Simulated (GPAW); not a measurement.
# Band structures of CsBr and CsI

CsBr and CsI in one structure type (Pm3̄m), both from an LDA calculation by GPAW. They differ in one element alone, Br and I, which stand in one column of the periodic table. Each panel has its zero at its own valence-band top.

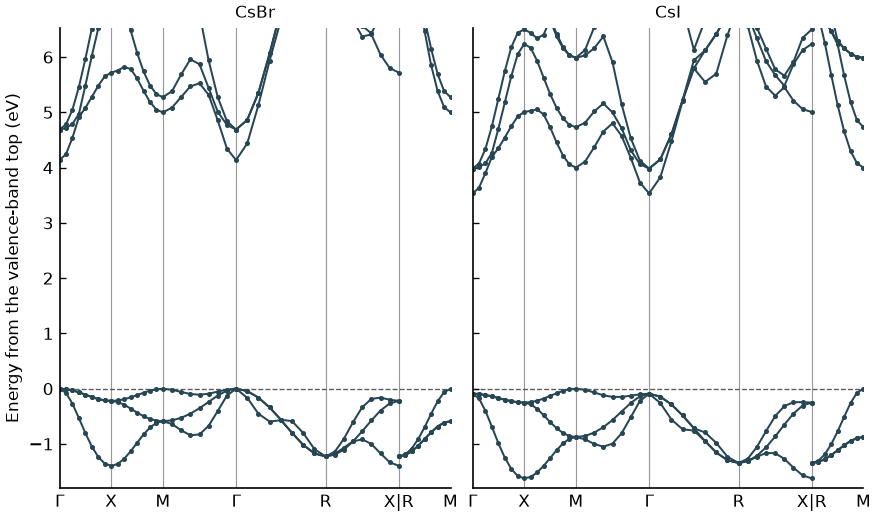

| compound | a (Å) | gap on the path (eV) | kind | valence top | conduction bottom |
| --- | --- | --- | --- | --- | --- |
| CsBr | 4.29 | 4.14 | direct | Γ | Γ |
| CsI | 4.57 | 3.53 | indirect | M | Γ |

From CsBr to CsI the gap falls, from 4.14 to 3.53 eV. CsBr is direct and CsI is indirect. Spin–orbit coupling is left out, which matters most for the heaviest of them.

Wall times in the study that this comes from, which may hold more runs than are used here (GPAW, LDA, 2 atoms, cutoff 450 eV), on shared hosts:

| run | formula | k-mesh | hardware | wall time |
| --- | --- | --- | --- | --- |
| SCF | CsBr | 6×6×6 | 4 MPI ranks of Intel Xeon 6975P-C (Granite Rapids) | 3.7 s |
| bands | CsBr | – | 4 MPI ranks of Intel Xeon 6975P-C (Granite Rapids) | 4.6 s |
| SCF | CsI | 6×6×6 | 8 MPI ranks of Intel Xeon Platinum 8259CL at 2.50GHz (Skylake/Cascade Lake) | 7.7 s |
| bands | CsI | – | 8 MPI ranks of Intel Xeon Platinum 8259CL at 2.50GHz (Skylake/Cascade Lake) | 8.6 s |

Each time is that of one step. Some steps read the files of earlier runs, which need not all be listed here.
